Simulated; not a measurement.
## Predicting a coupling of FeO (Wuestite) from a short series in isotropic strain

How does one exchange coupling of FeO (Wuestite) follow strain? One row of the series is withheld as a test of the fit.

Calculated with an electronic-structure code; PBEsol with U = 4.5 eV on Fe d; plane-wave spin-polarised DFT, collinear, PAW, exchange couplings from one run's states; PAW set soft_1.

### 1. The structure

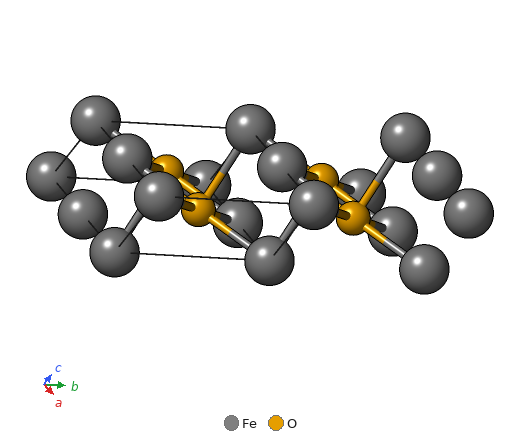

Start, viewed slightly off an axis; iron grey, oxygen orange. 1×2×1 cells are drawn. Bonds to atoms that aren't drawn are left out. Some periodic images of atoms are drawn too.

### 2. The reference run

File input.yaml:

```yaml
crystal:
  lattice:
    - [3.0376418046, 1.7537833136, 5.0391545692]
    - [0.0, 1.7537833136, 5.0391545692]
    - [1.5188209023, -0.8768916567, 5.0391545692]
  atoms:
    - { symbol: Fe, position: [0.0, 0.0, 0.0], spin: 3.4 }
    - { symbol: Fe, position: [0.5, 0.0, 0.0], spin: -3.4 }
    - { symbol: O, position: [0.75, 0.5, 0.5] }
    - { symbol: O, position: [0.25, 0.5, 0.5] }
magnetization:
  spin_polarized: true
kpoints:
  mp_grid: { grid: [6, 12, 12] }
  band_path:
    path:
      - [0.0, 0.0, 0.0]
      - [0.5, 0.5, 0.5]
      - [0.5, 0.186854293, 0.813145707]
      - [0.1262914141, -0.186854293, 0.5]
      - [0.5, 0.0, 0.5]
      - [0.0, 0.0, 0.0]
      - [0.0, -0.3434271465, 0.3434271465]
    npoints: 11
hamiltonian:
  xc: pbesol
  hubbard:
    sites: [{ species: Fe, l: d, u_eff: 4.5, starting_ns: occupation_matrices }]
    projectors: ortho-atomic
  pseudopotentials: { kind: paw, paw: { folder: soft_1 }, xc_functional: pbe }
scf:
  occupations: { method: fermi_dirac, width: 0.05 }
  lower_state_search: "off"
output:
  write_bands: true
  eigenstates:
    nscf_kmesh: { grid: [6, 12, 12] }
    top_band: c44
    exchange_couplings: { magnetic: [{ species: Fe }] }
checkpoint:
  read: ground.run
```

Launch:

```
$ dft run input.yaml --threads 4 --pin off --max-ram 8192MiB --backend cpu --events-out ev --progress --plain --runs-dir out
```

Numbers of over 12 decimals in the logs are rounded to 6 here.

The log of the run:

```text
[...]
k-point 1 ↑: bands = [... 18 lower, 10.7598, 11.6957, 11.7430, 12.5046, 15.1774, 16.2600, 16.3192, 17.3965, ... 5 higher]
  k-point 2 ↑: bands = [... 18 lower, 10.4535, 11.9189, 12.0172, 12.4755, 15.9745, 16.3870, 16.4272, 17.2885, ... 5 higher]
  k-point 97 ↓: bands = [... 18 lower, 10.5721, 12.2457, 12.3635, 12.3635, 16.2481, 16.2481, 17.2396, 17.3576, ... 5 higher]
Occupation matrices written to <dir>
[key lines of the parts left out:]
SCF converged after 14 iterations
Magnetization: 0.0000 μB (22.0000 up, 22.0000 down)
Free energy (F): -10014.993043 eV
Fermi energy:    13.812651 eV
```

Wall time 4.5 min (4 threads of Intel Xeon 6975P-C (Granite Rapids), shared host); peak memory 1.6 GiB; 18 min of CPU time.

The state is antiferromagnetic, the couplings are taken by the formula for constrained moments, and E = −Σ J_ij e_i·e_j over ordered pairs of unit vectors. The series follows the Fe–Fe pairs at 4.32 Å that are the strongest in this run. The other runs scale the cell and the atoms with it by 1 + ε, without relaxing, and converge the same order anew.

### 3. The series

| strain ε (%) | J (meV) | mean-field temperature (K) | largest moment (μB) | cheapest rotation on the mesh | gap |
| --- | --- | --- | --- | --- | --- |
| -4 | -6.735 | 363 | 3.33 | not negative | open |
| -2 | -5.525 | 297 | 3.38 | not negative | open |
| -1 | -4.987 | 266 | 3.40 | not negative | open |
| 0 | -4.411 | 232 | 3.43 | not negative | open |
| +2 | ? | ? | ? | ? | ? |
| +4 | -2.816 | 147 | 3.50 | not negative | open |

The cheapest rotation is the lowest energy of a small turn of the moments; a negative one marks a state that is not the lowest by its couplings. Wanted: J at strain ε = +2 %.

### 4. The fit

J is a net of several terms, and no law is assured; as a first guess try a power of the distance, |J| ∝ d^(−n), a straight line of ln|J| against ln(1 + ε): ln|J| = a + b ln(1 + ε), with n = −b.

| x = ln(1 + ε) | y = ln\|J\| | x − x̄ | y − ȳ | fit |
| --- | --- | --- | --- | --- |
| -0.04082 | 1.907 | -0.0345 | 0.359 | 1.927 |
| -0.02020 | 1.709 | -0.0138 | 0.161 | 1.701 |
| -0.01005 | 1.607 | -0.00368 | 0.0583 | 1.589 |
| 0 | 1.484 | 0.00637 | -0.0645 | 1.479 |
| 0.03922 | 1.035 | 0.0456 | -0.513 | 1.047 |

With x̄ = -0.006371 and ȳ = 1.549, least squares gives b = Σ(x − x̄)(y − ȳ)/Σ(x − x̄)² = -11.00 and a = ȳ − b x̄ = 1.479. At x = 0.01980 the line gives y = 1.261, so J = -3.53 meV.

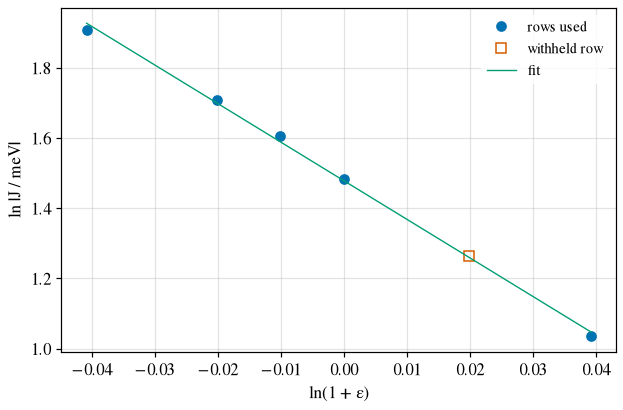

The straight-line fit, with the withheld run beside it.

### 5. Outcome

```yaml
j_predicted_by_the_fit: -3.53 meV
j_of_the_withheld_run: -3.54 meV
mean_field_temperature_of_the_withheld_run: 186 K
largest_moment_of_the_withheld_run: 3.47 μB
its_cheapest_rotation_and_gap: not negative, open
```

What this shows: The fit predicts -3.53 meV, and the withheld run gave -3.54 meV: a miss of under 1 %. The line holds the rows used within 3 % of J.

**Limits.** Computed site moments are counted inside spheres whose size follows the cell. Atoms were strained with the cell and not relaxed. Temperatures are mean-field values for classical spins, which lie above the model's own transition. Against total energies, these couplings put the other orders at 5.8 meV («antiferro q=(0,0,1/2) +−», self-consistent 3.9), 42 meV («ferro +», self-consistent 48) and 62 meV («antiferro q=(0,1/2,1/2) +−», self-consistent 60) a magnetic atom above «antiferro q=(1/2,1/2,1/2) +−» (free energies at a smearing of 0.05 eV; pairs out to 9.6 Å, the last 1 Å of which moves the sums by up to 0.072 meV; q in fractions of the reciprocal vectors of the smallest cell). The cell is a database entry; whether it is the phase that this substance takes at low temperature was not checked, so the results belong to this structure alone. The program's own search for lower states was off in the run that this rests on.

[Logs and program files are shortened in this print: banners, set-up blocks, solver, clock and traceback lines can be left out without a mark of their own.]

[Logs are printed without paths, hosts, clocks, repeated set-up lines and the standing remarks that a program may print on its own settings, such as how far it seeks lower states.]

[Hosts, paths, dates, database ids (printed as entryN), source tags and the programs' standing remarks are cut or masked in the printed files.]

[Where a cell is said to come from a database of computed structures, the database is the Materials Project.]
